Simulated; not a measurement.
# C₄H₉Al: single points with varied inputs, part 2 of 2

Gaussian basis; the settings change from run to run.

**8. r2SCAN0/aug-cc-pVDZ**

in.yaml reads:

```yaml
crystal:
  periodic: [false, false, false]
  atoms:
    - {symbol: C, position_ang: [-2.497569, -0.026597, -0.292015]}
    - {symbol: C, position_ang: [-1.363301, 0.297544, -0.918994]}
    - {symbol: Al, position_ang: [0.377761, 0.052134, -0.075902]}
    - {symbol: C, position_ang: [0.452776, -0.686133, 1.734033]}
    - {symbol: C, position_ang: [2.005156, 0.542801, -1.042791]}
    - {symbol: H, position_ang: [-3.482604, 0.106385, -0.737321]}
    - {symbol: H, position_ang: [-2.498054, -0.445964, 0.712303]}
    - {symbol: H, position_ang: [-1.473018, 0.712807, -1.922485]}
    - {symbol: H, position_ang: [1.278479, -1.396963, 1.839984]}
    - {symbol: H, position_ang: [-0.466569, -1.191847, 2.040004]}
    - {symbol: H, position_ang: [0.639170, 0.112070, 2.462356]}
    - {symbol: H, position_ang: [2.269230, -0.241715, -1.762367]}
    - {symbol: H, position_ang: [1.876866, 1.461696, -1.623023]}
    - {symbol: H, position_ang: [2.868477, 0.674484, -0.385184]}
basis:
  gaussian: {orbitals: aug-cc-pVDZ}
hamiltonian: {xc: {name: r2SCAN0}}
output: {forces: true}
```

The run is started by

```
> dft run in.yaml --threads 4 --pin off --events-out ev --progress --plain --max-ram 10444MiB
```

The program printed:

```text
Functional definition: r2SCAN0
  name "r2SCAN0"
  cite "Bursch, Neugebauer, Ehlert & Grimme, J. Chem. Phys. 156, 134105 (2022) doi:10.1063/5.0086040"
  cite "Furness, Kaplan, Ning, Perdew & Sun, J. Phys. Chem. Lett. 11, 8208 (2020) doi:10.1021/acs.jpclett.0c02405"
  cite "Furness, Kaplan, Ning, Perdew & Sun, J. Phys. Chem. Lett. 11, 9248 (2020) doi:10.1021/acs.jpclett.0c03077"
  parent r2scan
  parameter a = 0.25
  parameter k0 = 0.174
  parameter k1 = 0.065
  parameter a1 = 4.9479
  exchange = (1 - a)*r2scan_x(k0 = k0, k1 = k1, a1 = a1) + a*exact_x
  correlation = r2scan_c
1980 factors; integrals over basis functions are off by at most 8.3e-4 eV
mean field evaluation 1: about -10871.8785 eV, gradient 8.1e1 eV
mean field evaluation 2: about -10871.0895 eV, gradient 7.8e1 eV
mean field evaluation 4: about -10887.8748 eV, gradient 1.9e0 eV
mean field evaluation 8: about -10887.8907 eV, gradient 1.7e-1 eV
mean field evaluation 16: about -10887.8908 eV, gradient 3.2e-5 eV
mean field -10887.89081077 eV, -400.1226072185 hartree, gradient 3.2e-5 eV, S^2 0.000000; 0 other end points of the search recorded, 0 dependent functions left out
the calculation of the forces begins
reference -10887.89084299 eV, -400.1226084024 hartree; 23, 23 occupied and 177, 177 virtual orbitals, 1980 factors
Total energy: -10887.89084299 eV, -400.1226084024 hartree
Atom 0 at    -2.497569    -0.026597    -0.292015 Å, force    -0.241631    -0.069092     0.127706 eV/Å
Atom 1 at    -1.363301     0.297544    -0.918994 Å, force     0.249461     0.065861    -0.112543 eV/Å
Atom 2 at     0.377761     0.052134    -0.075902 Å, force     0.056221    -0.003598     0.026535 eV/Å
Atom 3 at     0.452776    -0.686133     1.734033 Å, force    -0.009498     0.008436    -0.087576 eV/Å
Atom 4 at     2.005156     0.542801    -1.042791 Å, force    -0.070057    -0.004123     0.075571 eV/Å
Atom 5 at    -3.482604     0.106385    -0.737321 Å, force    -0.086715     0.014398    -0.042431 eV/Å
Atom 6 at    -2.498054    -0.445964     0.712303 Å, force     0.002913    -0.036783     0.084549 eV/Å
Atom 7 at    -1.473018     0.712807    -1.922485 Å, force    -0.023898     0.040728    -0.109185 eV/Å
Atom 8 at     1.278479    -1.396963     1.839984 Å, force     0.060157    -0.049290     0.026074 eV/Å
Atom 9 at    -0.466569    -1.191847     2.040004 Å, force    -0.061274    -0.036549     0.036743 eV/Å
Atom 10 at     0.639170     0.112070     2.462356 Å, force     0.016184     0.054947     0.069902 eV/Å
Atom 11 at     2.269230    -0.241715    -1.762367 Å, force     0.032271    -0.055964    -0.069210 eV/Å
Atom 12 at     1.876866     1.461696    -1.623023 Å, force     0.003536     0.063686    -0.058516 eV/Å
Atom 13 at     2.868477     0.674484    -0.385184 Å, force     0.072329     0.007342     0.032381 eV/Å
Dipole moment:    -0.011800    -0.000377     0.000782 e Å
```

Run time: 6 s. Hardware: 4 threads of Arm Neoverse V2, shared host; peak memory 0.68 GiB.

Largest force 0.282 eV/Å, dipole 0.06 D.

**9. HSE06/cc-pVTZ-DK**

Set apart from the defaults: charge +1, multiplicity 2, restricted open-shell orbitals, D3(BJ) with three-body dispersion.

in.yaml, as its differences from that of step 8:

```diff
@@ -18,4 +18,5 @@
 basis:
-  gaussian: {orbitals: aug-cc-pVDZ}
-hamiltonian: {xc: {name: r2SCAN0}}
-output: {forces: true}
+  gaussian: {orbitals: cc-pVTZ-DK}
+total_charge: 1
+magnetization: {spin_polarized: false, initial_magnetization: 1}
+hamiltonian: {xc: {name: HSE06}, dispersion: d3bjatm}
```

Same command.

The program printed:

```text
Functional definition: HSE06
  name "HSE06"
  cite "Heyd, Scuseria & Ernzerhof, J. Chem. Phys. 118, 8207 (2003) doi:10.1063/1.1564060"
  cite "Krukau, Vydrov, Izmaylov & Scuseria, J. Chem. Phys. 125, 224106 (2006) doi:10.1063/1.2404663"
  cite "Heyd & Scuseria, J. Chem. Phys. 120, 7274 (2004) doi:10.1063/1.1668634"
  cite "Ernzerhof & Perdew, J. Chem. Phys. 109, 3313 (1998) doi:10.1063/1.476928"
  cite "Perdew, Burke & Ernzerhof, Phys. Rev. Lett. 77, 3865 (1996) doi:10.1103/PhysRevLett.77.3865"
  parent pbe
  parameter a = 0.25
  parameter omega = 0.11/bohr
  # The whole range is PBE's own exchange, as in plane waves. The composition of these papers is wPBEh.
  exchange = pbe_x - a*pbe_x_sr(omega) + a*exact_x_sr(omega)
  correlation = pbe_c
1523 factors; their error is unknown
135 factors; integrals over basis functions are off by at most 4.4e-7 eV
mean field evaluation 1: about -10867.8486 eV, gradient 9.4e1 eV
mean field evaluation 2: about -10858.5616 eV, gradient 9.9e1 eV
mean field evaluation 4: about -10886.3719 eV, gradient 2.4e1 eV
mean field evaluation 8: about -10887.7974 eV, gradient 1.1e1 eV
mean field evaluation 16: about -10888.3447 eV, gradient 7.8e-2 eV
mean field evaluation 32: about -10888.3861 eV, gradient 8.4e-5 eV
mean field evaluation 64: about -10888.3871 eV, gradient 2.5e-5 eV
mean field evaluation 96: about -10887.5970 eV, gradient 9.1e0 eV
mean field evaluation 128: about -10888.3863 eV, gradient 2.7e-1 eV
mean field evaluation 160: about -10888.3609 eV, gradient 3.3e-1 eV
mean field -10888.40015703 eV, -400.1413253480 hartree, gradient 2.0e-6 eV, S^2 0.750000; 20 other end points of the search recorded, 0 dependent functions left out
reference -10888.40020330 eV, -400.1413270487 hartree; 23, 22 occupied and 257, 258 virtual orbitals, 1523 factors
Total energy: -10888.58686178 eV, -400.1481866211 hartree
Relativity: scalar
```

Run time: 56 s. Hardware: 4 threads of Arm Neoverse V2, shared host; peak memory 1.5 GiB.

**10. B97/cc-pVTZ**

Set apart from the defaults: charge -1, multiplicity 2, finite nuclei, relativity set to none.

in.yaml, as its differences from that of step 9:

```diff
@@ -18,5 +18,6 @@
 basis:
-  gaussian: {orbitals: cc-pVTZ-DK}
-total_charge: 1
-magnetization: {spin_polarized: false, initial_magnetization: 1}
-hamiltonian: {xc: {name: HSE06}, dispersion: d3bjatm}
+  gaussian: {orbitals: cc-pVTZ, nuclear_model: gaussian}
+total_charge: -1
+magnetization: {spin_polarized: true, initial_magnetization: 1}
+hamiltonian: {xc: {name: B97}, pseudopotentials: {relativity: none}}
+output: {forces: true}
```

Same command.

The program printed:

```text
Functional definition: B97
  name "B97"
  cite "Becke, J. Chem. Phys. 107, 8554 (1997) doi:10.1063/1.475007"
  parameter cx = 0.1943
  parameter cx0 = 0.8094
  parameter cx1 = 0.5073
  parameter cx2 = 0.7481
  parameter css0 = 0.1737
  parameter css1 = 2.3487
  parameter css2 = -2.4868
  parameter cos0 = 0.9454
  parameter cos1 = 0.7471
  parameter cos2 = -4.5961
  exchange = spin_sum(e_x_unif_s*poly(b97_u_x, cx0, cx1, cx2)) + cx*exact_x
  correlation = spin_sum(e_c_pw_same_spin*poly(b97_u_same, css0, css1, css2))
      + integral(e_c_pw_opposite_spin*poly(b97_u_opposite, cos0, cos1, cos2))
1481 factors; their error is unknown
mean field evaluation 1: about -10875.2111 eV, gradient 5.5e1 eV
mean field evaluation 2: about -10835.9621 eV, gradient 8.8e1 eV
mean field evaluation 4: about -10890.1501 eV, gradient 6.7e0 eV
mean field evaluation 8: about -10890.4631 eV, gradient 2.1e-1 eV
mean field evaluation 16: about -10890.4624 eV, gradient 1.0e-3 eV
mean field -10890.46242407 eV, -400.2171122639 hartree, gradient 5.2e-5 eV, S^2 0.757771; 0 other end points of the search recorded, 0 dependent functions left out
the calculation of the forces begins
reference -10890.46246632 eV, -400.2171138168 hartree; 24, 23 occupied and 256, 257 virtual orbitals, 1481 factors
Total energy: -10890.46246632 eV, -400.2171138168 hartree
Atom 0 at    -2.497569    -0.026597    -0.292015 Å, force    -1.758813    -0.334344     0.563120 eV/Å
Atom 1 at    -1.363301     0.297544    -0.918994 Å, force     1.686459     0.219935    -0.251649 eV/Å
Atom 2 at     0.377761     0.052134    -0.075902 Å, force    -0.926132     0.274812    -0.696263 eV/Å
Atom 3 at     0.452776    -0.686133     1.734033 Å, force     0.266491    -0.095457     0.705378 eV/Å
Atom 4 at     2.005156     0.542801    -1.042791 Å, force     0.665337    -0.045642    -0.473677 eV/Å
Atom 5 at    -3.482604     0.106385    -0.737321 Å, force    -0.202239    -0.017661    -0.008316 eV/Å
Atom 6 at    -2.498054    -0.445964     0.712303 Å, force    -0.072502    -0.023353     0.054855 eV/Å
Atom 7 at    -1.473018     0.712807    -1.922485 Å, force     0.014167     0.057620    -0.136214 eV/Å
Atom 8 at     1.278479    -1.396963     1.839984 Å, force     0.045531    -0.138378     0.092629 eV/Å
Atom 9 at    -0.466569    -1.191847     2.040004 Å, force    -0.067421    -0.066212    -0.007249 eV/Å
Atom 10 at     0.639170     0.112070     2.462356 Å, force    -0.015943    -0.031067     0.156542 eV/Å
Atom 11 at     2.269230    -0.241715    -1.762367 Å, force     0.160925     0.013973    -0.044596 eV/Å
Atom 12 at     1.876866     1.461696    -1.623023 Å, force     0.036168     0.097055     0.014365 eV/Å
Atom 13 at     2.868477     0.674484    -0.385184 Å, force     0.167973     0.088719     0.031077 eV/Å
Dipole moment:     0.254023    -0.038839     0.122077 e Å
```

Wall time 13 s (4 threads of Arm Neoverse V2, shared host); peak memory 1.1 GiB.

Largest force 1.877 eV/Å, ⟨S²⟩ 0.758.

**11. The runs in one table**

```
               level  charge  multiplicity  geometry  functions  energy (eV)   time
 revPBE/ANO-RCC-VTZP       0             1    scaled        280   -10904.209    5 s
   wPBEh/aug-pcseg-2       0             1    shaken        441   -10876.318    7 s
    wPBEh/def2-TZVPP       0             1   relaxed        292   -10885.658  3.1 s
PBE-QIDH/def2-mTZVPP       0             1    shaken        143   -10878.332   16 s
        PBE0/cc-pVTZ      -1             2   relaxed        280   -10884.227   17 s
    r2SCAN/6-31++G**       0             1   relaxed        153   -10888.025  9.5 s
 r2SCAN0/aug-cc-pVDZ       0             1   relaxed        200   -10887.891    6 s
    HSE06/cc-pVTZ-DK       1             2   relaxed        280   -10888.587   56 s
         B97/cc-pVTZ      -1             2   relaxed        280   -10890.462   13 s
```

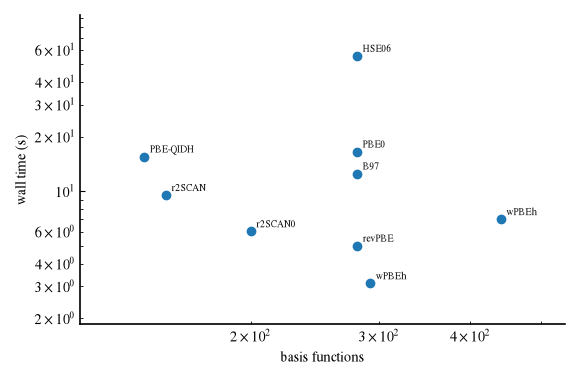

Wall time against the number of basis functions (shared host).

**12. Outcome**

What follows sums up all 2 parts.

```
                                         quantity                    value
                                             runs                        9
                                         quickest  wPBEh/def2-TZVPP, 3.1 s
                                          slowest   HSE06/cc-pVTZ-DK, 56 s
spread of total energies, same state and geometry                   2.4 eV
                  dipole, same state and geometry           0.06 to 0.06 D
```

In words: HSE06/cc-pVTZ-DK took 18 times as long as wPBEh/def2-TZVPP. The jobs differ in tasks and options as well as level. The totals spread over 2 eV; they can't be compared across methods or bases. At the PBE0-D4/def2-TZVP geometry and in the same state, runs without warnings or point charges leave forces up to 0.61 eV/Å (r2SCAN/6-31++G**), against 10.2 eV/Å where the atoms were moved.
